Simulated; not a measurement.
# AlGaNH (triplet): PBE, revPBE, r2SCAN, PBE0, B3LYP, r2SCAN0 over vertical spin and charge gaps and displaced geometries, cc-pVDZ, part 2 of 3

Gaussian basis; cc-pVDZ, all electrons in the functionals.

## Step 15: r2SCAN, displaced geometry v2

The input, in.yaml:

```yaml
crystal:
  periodic: [false, false, false]
  atoms:
    - {symbol: Al, position_ang: [0.113990, -0.053845, 2.123212]}
    - {symbol: Ga, position_ang: [-0.050853, 0.069841, -0.362623]}
    - {symbol: N, position_ang: [0.025733, -0.279921, -2.093256]}
    - {symbol: H, position_ang: [0.108734, 0.500101, -2.663628]}
basis:
  gaussian: {orbitals: cc-pVDZ}
magnetization: {spin_polarized: true, initial_magnetization: 2}
hamiltonian: {xc: {name: r2SCAN}}
output: {forces: true}
```

Run with:

```
$ dft run in.yaml --threads 1 --pin off --events-out ev --progress --plain --max-ram 2393MiB
```

The program printed:

```text
Functional definition: r2SCAN
  name "r2SCAN"
  cite "Furness, Kaplan, Ning, Perdew & Sun, J. Phys. Chem. Lett. 11, 8208 (2020) doi:10.1021/acs.jpclett.0c02405"
  cite "Furness, Kaplan, Ning, Perdew & Sun, J. Phys. Chem. Lett. 11, 9248 (2020) doi:10.1021/acs.jpclett.0c03077"
  parent r2scan
  parameter k0 = 0.174
  parameter k1 = 0.065
  parameter a1 = 4.9479
  exchange = r2scan_x(k0 = k0, k1 = k1, a1 = a1)
  correlation = r2scan_c
887 factors; their error is unknown
mean field evaluation 1: about -60459.2831 eV, gradient 5.4e1 eV
mean field evaluation 2: about -60237.4479 eV, gradient 1.2e2 eV
mean field evaluation 4: about -60412.1750 eV, gradient 7.0e1 eV
mean field evaluation 8: about -60475.3096 eV, gradient 8.3e-1 eV
mean field evaluation 16: about -60475.2968 eV, gradient 8.3e-2 eV
mean field evaluation 32: about -60475.2969 eV, gradient 5.9e-5 eV
mean field evaluation 64: about -60475.0035 eV, gradient 2.0e0 eV
mean field -60475.29688904 eV, -2222.4261690436 hartree, gradient 4.4e-6 eV, S^2 2.024396; 10 other end points of the search recorded, 0 dependent functions left out
the calculation of the forces begins
reference -60475.29690328 eV, -2222.4261695669 hartree; 27, 25 occupied and 37, 39 virtual orbitals, 887 factors
Total energy: -60475.29690328 eV, -2222.4261695669 hartree
Atom 0 at     0.113990    -0.053845     2.123212 Å, force    -0.034090     0.013657    -0.107093 eV/Å
Atom 1 at    -0.050853     0.069841    -0.362623 Å, force     0.080963    -0.100818    -0.212963 eV/Å
Atom 2 at     0.025733    -0.279921    -2.093256 Å, force    -0.302999    -2.460598     2.206371 eV/Å
Atom 3 at     0.108734     0.500101    -2.663628 Å, force     0.256125     2.547759    -1.886315 eV/Å
Dipole moment:     0.013863     0.240613     0.535392 e Å
```

Run time: 38 s. Hardware: 1 thread of Arm Neoverse N1, shared host.

From the report: ⟨S²⟩ of the determinant 2.024 (pure triplet: 2.00).

From charge 0, triplet: +2.2 kcal/mol.

## Step 16: PBE0, charge 0, triplet

The input, in.yaml:

```yaml
crystal:
  periodic: [false, false, false]
  atoms:
    - {symbol: Al, position_ang: [0.000021, -0.136638, 2.881445]}
    - {symbol: Ga, position_ang: [0.000052, -0.021326, 0.384016]}
    - {symbol: N, position_ang: [0.000018, -0.338664, -1.338437]}
    - {symbol: H, position_ang: [-0.000090, 0.496627, -1.927023]}
basis:
  gaussian: {orbitals: cc-pVDZ}
magnetization: {spin_polarized: true, initial_magnetization: 2}
hamiltonian: {xc: {name: PBE0}}
output: {forces: true, orbitals: {seedname: orbitals}}
```

Same command.

The program printed:

```text
Functional definition: PBE0
  name "PBE0"
  cite "Adamo & Barone, J. Chem. Phys. 110, 6158 (1999) doi:10.1063/1.478522"
  cite "Perdew, Burke & Ernzerhof, Phys. Rev. Lett. 77, 3865 (1996) doi:10.1103/PhysRevLett.77.3865"
  parent pbe
  parameter a = 0.25
  parameter kappa = 0.804
  parameter beta = 0.06672455060314922
  exchange = (1 - a)*pbe_x(kappa = kappa, mu = beta*pi^2/3) + a*exact_x
  correlation = pbe_c(beta = beta)
686 factors; integrals over basis functions are off by at most 9.3e-4 eV
mean field evaluation 1: about -60452.1294 eV, gradient 4.9e1 eV
mean field evaluation 2: about -60260.0708 eV, gradient 1.2e2 eV
mean field evaluation 4: about -60439.0772 eV, gradient 5.7e1 eV
mean field evaluation 8: about -60465.4157 eV, gradient 5.9e-1 eV
mean field evaluation 16: about -60465.4690 eV, gradient 1.8e-2 eV
mean field evaluation 32: about -60465.4690 eV, gradient 3.0e-5 eV
mean field evaluation 64: about -60465.3114 eV, gradient 1.2e-1 eV
mean field -60465.46901048 eV, -2222.0650011683 hartree, gradient 1.5e-6 eV, S^2 2.026946; 7 other end points of the search recorded, 0 dependent functions left out
the calculation of the forces begins
reference -60465.46903654 eV, -2222.0650021261 hartree; 27, 25 occupied and 37, 39 virtual orbitals, 686 factors
Total energy: -60465.46903654 eV, -2222.0650021261 hartree
Atom 0 at     0.000021    -0.136638     2.881445 Å, force     0.000011     0.000838     0.052163 eV/Å
Atom 1 at     0.000052    -0.021326     0.384016 Å, force    -0.000025     0.033883     0.082288 eV/Å
Atom 2 at     0.000018    -0.338664    -1.338437 Å, force     0.000048    -0.358613     0.063554 eV/Å
Atom 3 at    -0.000090     0.496627    -1.927023 Å, force    -0.000035     0.323892    -0.198005 eV/Å
Dipole moment:    -0.000015     0.244981     0.530856 e Å
```

Run time: 20 s. Hardware: 1 thread of Arm Neoverse N1, shared host.

From the report: ⟨S²⟩ of the determinant 2.027 (pure triplet: 2.00).

## Step 17: PBE0, charge 0, singlet

Changes to in.yaml since step 16:

```diff
@@ -9,4 +9,4 @@
   gaussian: {orbitals: cc-pVDZ}
-magnetization: {spin_polarized: true, initial_magnetization: 2}
+magnetization: {spin_polarized: true, initial_magnetization: 0}
 hamiltonian: {xc: {name: PBE0}}
-output: {forces: true, orbitals: {seedname: orbitals}}
+output: {orbitals: {seedname: orbitals}}
```

Same command.

The program printed, cut to the lines that bear on the results:

```text
Functional definition: PBE0
  name "PBE0"
  cite "Adamo & Barone, J. Chem. Phys. 110, 6158 (1999) doi:10.1063/1.478522"
  cite "Perdew, Burke & Ernzerhof, Phys. Rev. Lett. 77, 3865 (1996) doi:10.1103/PhysRevLett.77.3865"
  parent pbe
[...]
686 factors; integrals over basis functions are off by at most 9.3e-4 eV
[...]
mean field -60466.34015368 eV, -2222.0970150902 hartree, gradient 4.0e-6 eV, S^2 0.000000; 3 other end points of the search recorded, 0 dependent functions left out
reference -60466.34017819 eV, -2222.0970159912 hartree; 26, 26 occupied and 38, 38 virtual orbitals, 686 factors
Total energy: -60466.34017819 eV, -2222.0970159912 hartree
```

It took 13 s on 1 thread of Arm Neoverse N1, shared host.

From the report: ⟨S²⟩ of the determinant 0.000 (pure singlet: 0.00).

From charge 0, triplet: -20.1 kcal/mol.

Orbitals, density, ELF and potential are computed afterwards from the orbital file.

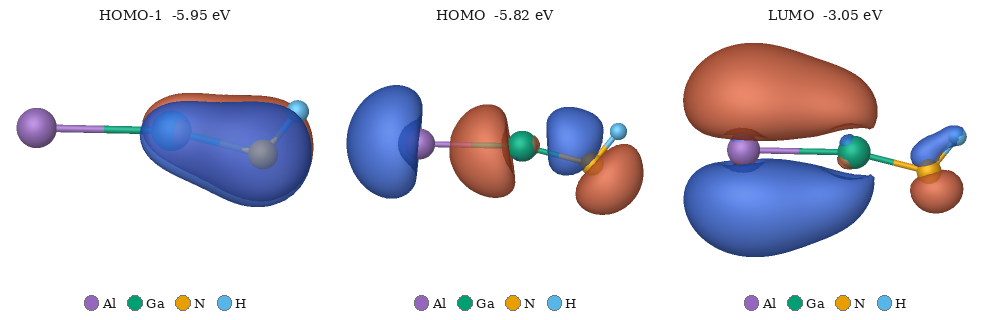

Frontier orbitals at PBE0/cc-pVDZ (alpha spin); each surface holds 70 % of the orbital's density, blue and red mark the sign.

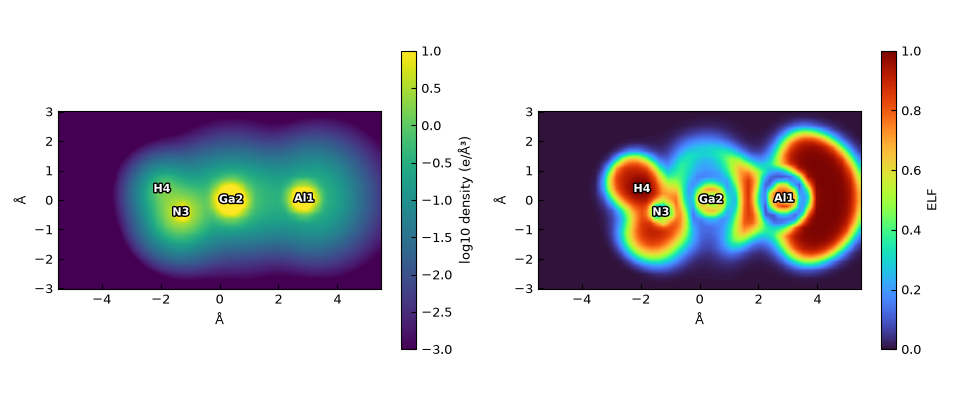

Density (left) and ELF (right) in a plane through or near 4 of the atoms.

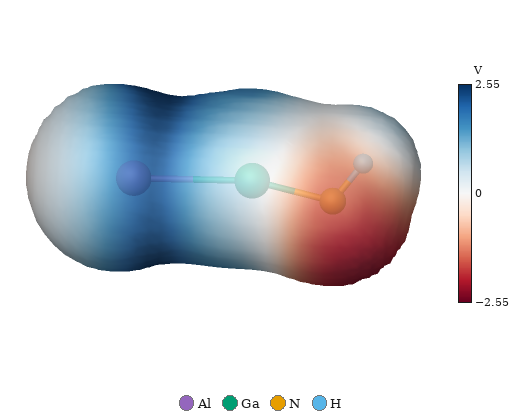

Electrostatic potential on the surface of density 0.002 e/bohr³; red is low, blue high. It runs from -2.26 V near N3 to 2.55 V near Al1.

## Step 18: PBE0, charge 0, quintet

Changes to in.yaml since step 17:

```diff
@@ -9,3 +9,3 @@
   gaussian: {orbitals: cc-pVDZ}
-magnetization: {spin_polarized: true, initial_magnetization: 0}
+magnetization: {spin_polarized: true, initial_magnetization: 4}
 hamiltonian: {xc: {name: PBE0}}
```

The command is unchanged.

The program printed, cut to the lines that bear on the results:

```text
Functional definition: PBE0
  name "PBE0"
  cite "Adamo & Barone, J. Chem. Phys. 110, 6158 (1999) doi:10.1063/1.478522"
  cite "Perdew, Burke & Ernzerhof, Phys. Rev. Lett. 77, 3865 (1996) doi:10.1103/PhysRevLett.77.3865"
  parent pbe
[...]
686 factors; integrals over basis functions are off by at most 9.3e-4 eV
[...]
mean field -60464.05197723 eV, -2222.0129261568 hartree, gradient 7.7e-6 eV, S^2 6.008423; 2 other end points of the search recorded, 0 dependent functions left out
reference -60464.05200456 eV, -2222.0129271610 hartree; 28, 24 occupied and 36, 40 virtual orbitals, 686 factors
Total energy: -60464.05200456 eV, -2222.0129271610 hartree
```

Wall time 8 s (1 thread of Arm Neoverse N1, shared host).

From the report: ⟨S²⟩ of the determinant 6.008 (pure quintet: 6.00).

From charge 0, triplet: +32.7 kcal/mol.

## Step 19: PBE0, charge 1, quartet

Changes to in.yaml since step 18:

```diff
@@ -9,4 +9,5 @@
   gaussian: {orbitals: cc-pVDZ}
-magnetization: {spin_polarized: true, initial_magnetization: 4}
+total_charge: 1
+magnetization: {spin_polarized: true, initial_magnetization: 3}
 hamiltonian: {xc: {name: PBE0}}
-output: {orbitals: {seedname: orbitals}}
+output: {forces: true, orbitals: {seedname: orbitals}}
```

Same command.

The program printed:

```text
Functional definition: PBE0
  name "PBE0"
  cite "Adamo & Barone, J. Chem. Phys. 110, 6158 (1999) doi:10.1063/1.478522"
  cite "Perdew, Burke & Ernzerhof, Phys. Rev. Lett. 77, 3865 (1996) doi:10.1103/PhysRevLett.77.3865"
  parent pbe
  parameter a = 0.25
  parameter kappa = 0.804
  parameter beta = 0.06672455060314922
  exchange = (1 - a)*pbe_x(kappa = kappa, mu = beta*pi^2/3) + a*exact_x
  correlation = pbe_c(beta = beta)
686 factors; integrals over basis functions are off by at most 9.3e-4 eV
mean field evaluation 1: about -60421.0516 eV, gradient 7.5e1 eV
mean field evaluation 2: about -60051.9221 eV, gradient 1.3e2 eV
mean field evaluation 4: about -60421.2618 eV, gradient 5.5e1 eV
mean field evaluation 8: about -60457.5835 eV, gradient 6.8e-1 eV
mean field evaluation 16: about -60457.6392 eV, gradient 1.2e-2 eV
mean field evaluation 32: about -60457.6392 eV, gradient 3.9e-6 eV
mean field -60457.63917274 eV, -2221.7772599385 hartree, gradient 1.3e-9 eV, S^2 3.763172; 5 other end points of the search recorded, 0 dependent functions left out
the calculation of the forces begins
reference -60457.63920202 eV, -2221.7772610145 hartree; 27, 24 occupied and 37, 40 virtual orbitals, 686 factors
Total energy: -60457.63920202 eV, -2221.7772610145 hartree
Atom 0 at     0.000021    -0.136638     2.881445 Å, force     0.000012     0.021118    -0.177123 eV/Å
Atom 1 at     0.000052    -0.021326     0.384016 Å, force     0.000044     0.414145     3.140711 eV/Å
Atom 2 at     0.000018    -0.338664    -1.338437 Å, force     0.000002    -0.860832    -2.474049 eV/Å
Atom 3 at    -0.000090     0.496627    -1.927023 Å, force    -0.000058     0.425569    -0.489539 eV/Å
Dipole moment:    -0.000010     0.239122     0.669958 e Å
```

It took 30 s on 1 thread of Arm Neoverse N1, shared host.

From the report: ⟨S²⟩ of the determinant 3.763 (pure quartet: 3.75).

From charge 0, triplet: +180.6 kcal/mol.

The fields below are evaluated on a grid from the run's orbitals.

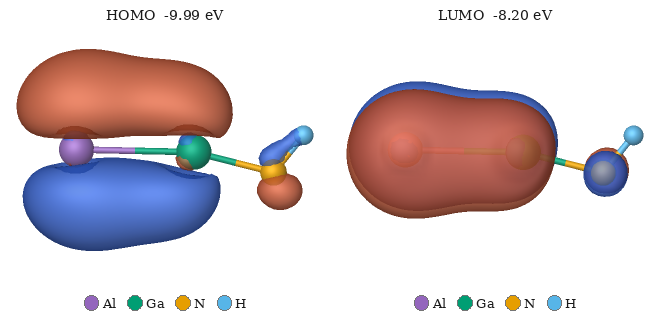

PBE0/cc-pVDZ orbitals (alpha spin) near the gap, drawn at the value that encloses 70 % of each; the two colours are the two signs.

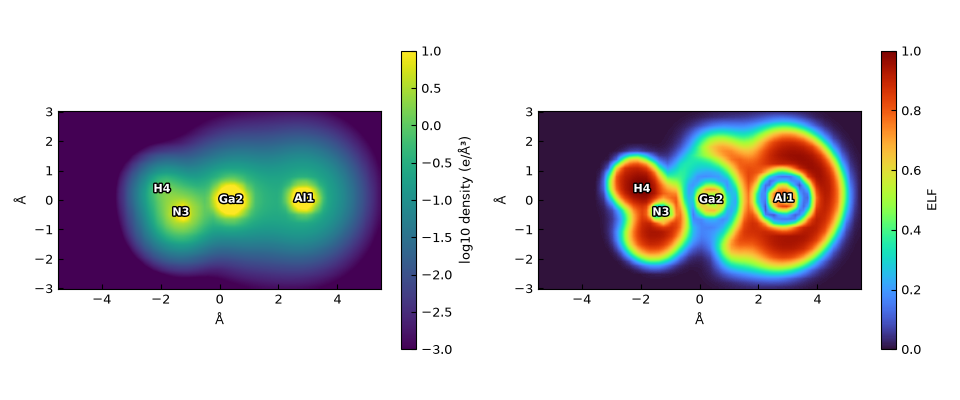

Density (left) and ELF (right) in a plane through or near 4 of the atoms.

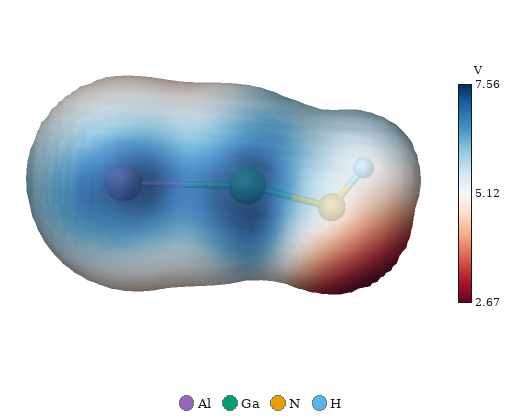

Electrostatic potential on the surface of density 0.002 e/bohr³; red is low, blue high. It runs from 2.67 V near N3 to 7.56 V near Al1.

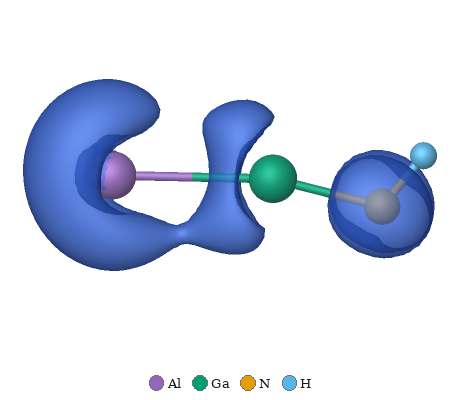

Spin density at ±0.06 e/Å³ (alpha excess blue, beta excess red).

## Step 20: PBE0, displaced geometry v1

The input, in.yaml:

```yaml
crystal:
  periodic: [false, false, false]
  atoms:
    - {symbol: Al, position_ang: [0.002358, -0.138482, 2.903666]}
    - {symbol: Ga, position_ang: [0.001556, -0.039313, 0.395083]}
    - {symbol: N, position_ang: [0.049486, -0.297341, -1.369983]}
    - {symbol: H, position_ang: [-0.053399, 0.475136, -1.928766]}
basis:
  gaussian: {orbitals: cc-pVDZ}
magnetization: {spin_polarized: true, initial_magnetization: 2}
hamiltonian: {xc: {name: PBE0}}
output: {forces: true, orbitals: {seedname: orbitals}}
```

Launched as before.

The program printed:

```text
Functional definition: PBE0
  name "PBE0"
  cite "Adamo & Barone, J. Chem. Phys. 110, 6158 (1999) doi:10.1063/1.478522"
  cite "Perdew, Burke & Ernzerhof, Phys. Rev. Lett. 77, 3865 (1996) doi:10.1103/PhysRevLett.77.3865"
  parent pbe
  parameter a = 0.25
  parameter kappa = 0.804
  parameter beta = 0.06672455060314922
  exchange = (1 - a)*pbe_x(kappa = kappa, mu = beta*pi^2/3) + a*exact_x
  correlation = pbe_c(beta = beta)
686 factors; integrals over basis functions are off by at most 7.2e-4 eV
mean field evaluation 1: about -60451.1725 eV, gradient 5.0e1 eV
mean field evaluation 2: about -60252.9249 eV, gradient 1.2e2 eV
mean field evaluation 4: about -60428.9269 eV, gradient 6.3e1 eV
mean field evaluation 8: about -60465.2816 eV, gradient 2.8e-1 eV
mean field evaluation 16: about -60465.3348 eV, gradient 1.7e-2 eV
mean field evaluation 32: about -60465.3348 eV, gradient 8.2e-5 eV
mean field evaluation 64: about -60465.2951 eV, gradient 1.7e0 eV
mean field -60465.33482855 eV, -2222.0600700733 hartree, gradient 6.0e-7 eV, S^2 2.031550; 7 other end points of the search recorded, 0 dependent functions left out
the calculation of the forces begins
reference -60465.33485440 eV, -2222.0600710230 hartree; 27, 25 occupied and 37, 39 virtual orbitals, 686 factors
Total energy: -60465.33485440 eV, -2222.0600710230 hartree
Atom 0 at     0.002358    -0.138482     2.903666 Å, force     0.002247    -0.021024     0.070488 eV/Å
Atom 1 at     0.001556    -0.039313     0.395083 Å, force     0.007977    -0.018073    -0.715403 eV/Å
Atom 2 at     0.049486    -0.297341    -1.369983 Å, force     0.398620    -3.025148     2.794627 eV/Å
Atom 3 at    -0.053399     0.475136    -1.928766 Å, force    -0.408845     3.064245    -2.149713 eV/Å
Dipole moment:    -0.033178     0.217810     0.494641 e Å
```

It took 27 s on 1 thread of Arm Neoverse N1, shared host.

From the report: ⟨S²⟩ of the determinant 2.032 (pure triplet: 2.00).

From charge 0, triplet: +3.1 kcal/mol.

## Step 21: PBE0, displaced geometry v2

The input, in.yaml:

```yaml
crystal:
  periodic: [false, false, false]
  atoms:
    - {symbol: Al, position_ang: [0.113990, -0.053845, 2.123212]}
    - {symbol: Ga, position_ang: [-0.050853, 0.069841, -0.362623]}
    - {symbol: N, position_ang: [0.025733, -0.279921, -2.093256]}
    - {symbol: H, position_ang: [0.108734, 0.500101, -2.663628]}
basis:
  gaussian: {orbitals: cc-pVDZ}
magnetization: {spin_polarized: true, initial_magnetization: 2}
hamiltonian: {xc: {name: PBE0}}
output: {forces: true, orbitals: {seedname: orbitals}}
```

Same command.

The program printed:

```text
Functional definition: PBE0
  name "PBE0"
  cite "Adamo & Barone, J. Chem. Phys. 110, 6158 (1999) doi:10.1063/1.478522"
  cite "Perdew, Burke & Ernzerhof, Phys. Rev. Lett. 77, 3865 (1996) doi:10.1103/PhysRevLett.77.3865"
  parent pbe
  parameter a = 0.25
  parameter kappa = 0.804
  parameter beta = 0.06672455060314922
  exchange = (1 - a)*pbe_x(kappa = kappa, mu = beta*pi^2/3) + a*exact_x
  correlation = pbe_c(beta = beta)
686 factors; integrals over basis functions are off by at most 7.3e-4 eV
mean field evaluation 1: about -60451.4788 eV, gradient 5.0e1 eV
mean field evaluation 2: about -60255.8407 eV, gradient 1.2e2 eV
mean field evaluation 4: about -60433.9545 eV, gradient 6.0e1 eV
mean field evaluation 8: about -60465.3128 eV, gradient 7.9e-1 eV
mean field evaluation 16: about -60465.3762 eV, gradient 3.9e-2 eV
mean field evaluation 32: about -60465.3767 eV, gradient 9.5e-4 eV
mean field evaluation 64: about -60465.3357 eV, gradient 4.2e-1 eV
mean field -60465.37667440 eV, -2222.0616078798 hartree, gradient 4.2e-7 eV, S^2 2.030001; 7 other end points of the search recorded, 0 dependent functions left out
the calculation of the forces begins
reference -60465.37670060 eV, -2222.0616088427 hartree; 27, 25 occupied and 37, 39 virtual orbitals, 686 factors
Total energy: -60465.37670060 eV, -2222.0616088427 hartree
Atom 0 at     0.113990    -0.053845     2.123212 Å, force    -0.017070     0.002069     0.108748 eV/Å
Atom 1 at    -0.050853     0.069841    -0.362623 Å, force     0.057006    -0.078708    -0.355722 eV/Å
Atom 2 at     0.025733    -0.279921    -2.093256 Å, force    -0.291203    -2.403602     2.096050 eV/Å
Atom 3 at     0.108734     0.500101    -2.663628 Å, force     0.251267     2.480241    -1.849076 eV/Å
Dipole moment:     0.011702     0.245456     0.524946 e Å
```

Run time: 28 s. Hardware: 1 thread of Arm Neoverse N1, shared host.

From the report: ⟨S²⟩ of the determinant 2.030 (pure triplet: 2.00).

From charge 0, triplet: +2.1 kcal/mol.

## Step 22: B3LYP, charge 0, triplet

The input, in.yaml:

```yaml
crystal:
  periodic: [false, false, false]
  atoms:
    - {symbol: Al, position_ang: [0.000021, -0.136638, 2.881445]}
    - {symbol: Ga, position_ang: [0.000052, -0.021326, 0.384016]}
    - {symbol: N, position_ang: [0.000018, -0.338664, -1.338437]}
    - {symbol: H, position_ang: [-0.000090, 0.496627, -1.927023]}
basis:
  gaussian: {orbitals: cc-pVDZ}
magnetization: {spin_polarized: true, initial_magnetization: 2}
hamiltonian: {xc: {name: B3LYP}}
```

The command is unchanged.

The program printed, cut to the lines that bear on the results:

```text
Functional definition: B3LYP
  name "B3LYP"
  cite "Stephens, Devlin, Chabalowski & Frisch, J. Phys. Chem. 98, 11623 (1994) doi:10.1021/j100096a001"
  cite "Becke, Phys. Rev. A 38, 3098 (1988) doi:10.1103/PhysRevA.38.3098"
  cite "Lee, Yang & Parr, Phys. Rev. B 37, 785 (1988) doi:10.1103/PhysRevB.37.785"
  cite "Vosko, Wilk & Nusair, Can. J. Phys. 58, 1200 (1980) doi:10.1139/p80-159"
[...]
686 factors; integrals over basis functions are off by at most 9.3e-4 eV
[...]
mean field -60479.08115280 eV, -2222.5652381719 hartree, gradient 4.3e-6 eV, S^2 2.020934; 7 other end points of the search recorded, 0 dependent functions left out
reference -60479.08135950 eV, -2222.5652457681 hartree; 27, 25 occupied and 37, 39 virtual orbitals, 686 factors
Total energy: -60479.08135950 eV, -2222.5652457681 hartree
```

Run time: 17 s. Hardware: 1 thread of Arm Neoverse N1, shared host.

From the report: ⟨S²⟩ of the determinant 2.021 (pure triplet: 2.00).

## Step 23: B3LYP, charge 0, singlet

Changes to in.yaml since step 22:

```diff
@@ -9,3 +9,3 @@
   gaussian: {orbitals: cc-pVDZ}
-magnetization: {spin_polarized: true, initial_magnetization: 2}
+magnetization: {spin_polarized: true, initial_magnetization: 0}
 hamiltonian: {xc: {name: B3LYP}}
```

Launched as before.

The program printed, cut to the lines that bear on the results:

```text
Functional definition: B3LYP
  name "B3LYP"
  cite "Stephens, Devlin, Chabalowski & Frisch, J. Phys. Chem. 98, 11623 (1994) doi:10.1021/j100096a001"
  cite "Becke, Phys. Rev. A 38, 3098 (1988) doi:10.1103/PhysRevA.38.3098"
  cite "Lee, Yang & Parr, Phys. Rev. B 37, 785 (1988) doi:10.1103/PhysRevB.37.785"
  cite "Vosko, Wilk & Nusair, Can. J. Phys. 58, 1200 (1980) doi:10.1139/p80-159"
[...]
686 factors; integrals over basis functions are off by at most 9.3e-4 eV
[...]
mean field -60480.09324037 eV, -2222.6024317039 hartree, gradient 3.8e-6 eV, S^2 0.000000; 3 other end points of the search recorded, 0 dependent functions left out
reference -60480.09344801 eV, -2222.6024393345 hartree; 26, 26 occupied and 38, 38 virtual orbitals, 686 factors
Total energy: -60480.09344801 eV, -2222.6024393345 hartree
```

Wall time 9 s (1 thread of Arm Neoverse N1, shared host).

From the report: ⟨S²⟩ of the determinant 0.000 (pure singlet: 0.00).

From charge 0, triplet: -23.3 kcal/mol.

## Step 24: B3LYP, charge 0, quintet

Changes to in.yaml since step 23:

```diff
@@ -9,3 +9,3 @@
   gaussian: {orbitals: cc-pVDZ}
-magnetization: {spin_polarized: true, initial_magnetization: 0}
+magnetization: {spin_polarized: true, initial_magnetization: 4}
 hamiltonian: {xc: {name: B3LYP}}
```

Same command.

The program printed, cut to the lines that bear on the results:

```text
Functional definition: B3LYP
  name "B3LYP"
  cite "Stephens, Devlin, Chabalowski & Frisch, J. Phys. Chem. 98, 11623 (1994) doi:10.1021/j100096a001"
  cite "Becke, Phys. Rev. A 38, 3098 (1988) doi:10.1103/PhysRevA.38.3098"
  cite "Lee, Yang & Parr, Phys. Rev. B 37, 785 (1988) doi:10.1103/PhysRevB.37.785"
  cite "Vosko, Wilk & Nusair, Can. J. Phys. 58, 1200 (1980) doi:10.1139/p80-159"
[...]
686 factors; integrals over basis functions are off by at most 9.3e-4 eV
[...]
mean field -60477.34974786 eV, -2222.5016102139 hartree, gradient 2.0e-5 eV, S^2 6.007263; 2 other end points of the search recorded, 0 dependent functions left out
reference -60477.34995244 eV, -2222.5016177320 hartree; 28, 24 occupied and 36, 40 virtual orbitals, 686 factors
Total energy: -60477.34995244 eV, -2222.5016177320 hartree
```

It took 7.5 s on 1 thread of Arm Neoverse N1, shared host.

From the report: ⟨S²⟩ of the determinant 6.007 (pure quintet: 6.00).

From charge 0, triplet: +39.9 kcal/mol.

## Step 25: B3LYP, charge 1, quartet

Changes to in.yaml since step 24:

```diff
@@ -9,3 +9,4 @@
   gaussian: {orbitals: cc-pVDZ}
-magnetization: {spin_polarized: true, initial_magnetization: 4}
+total_charge: 1
+magnetization: {spin_polarized: true, initial_magnetization: 3}
 hamiltonian: {xc: {name: B3LYP}}
```

Launched as before.

The program printed, cut to the lines that bear on the results:

```text
Functional definition: B3LYP
  name "B3LYP"
  cite "Stephens, Devlin, Chabalowski & Frisch, J. Phys. Chem. 98, 11623 (1994) doi:10.1021/j100096a001"
  cite "Becke, Phys. Rev. A 38, 3098 (1988) doi:10.1103/PhysRevA.38.3098"
  cite "Lee, Yang & Parr, Phys. Rev. B 37, 785 (1988) doi:10.1103/PhysRevB.37.785"
  cite "Vosko, Wilk & Nusair, Can. J. Phys. 58, 1200 (1980) doi:10.1139/p80-159"
[...]
686 factors; integrals over basis functions are off by at most 9.3e-4 eV
[...]
mean field -60471.09840406 eV, -2222.2718775666 hartree, gradient 6.1e-6 eV, S^2 3.761749; 5 other end points of the search recorded, 0 dependent functions left out
reference -60471.09861475 eV, -2222.2718853091 hartree; 27, 24 occupied and 37, 40 virtual orbitals, 686 factors
Total energy: -60471.09861475 eV, -2222.2718853091 hartree
```

It took 20 s on 1 thread of Arm Neoverse N1, shared host.

From the report: ⟨S²⟩ of the determinant 3.762 (pure quartet: 3.75).

From charge 0, triplet: +184.1 kcal/mol.

[end of part 2 of 3]
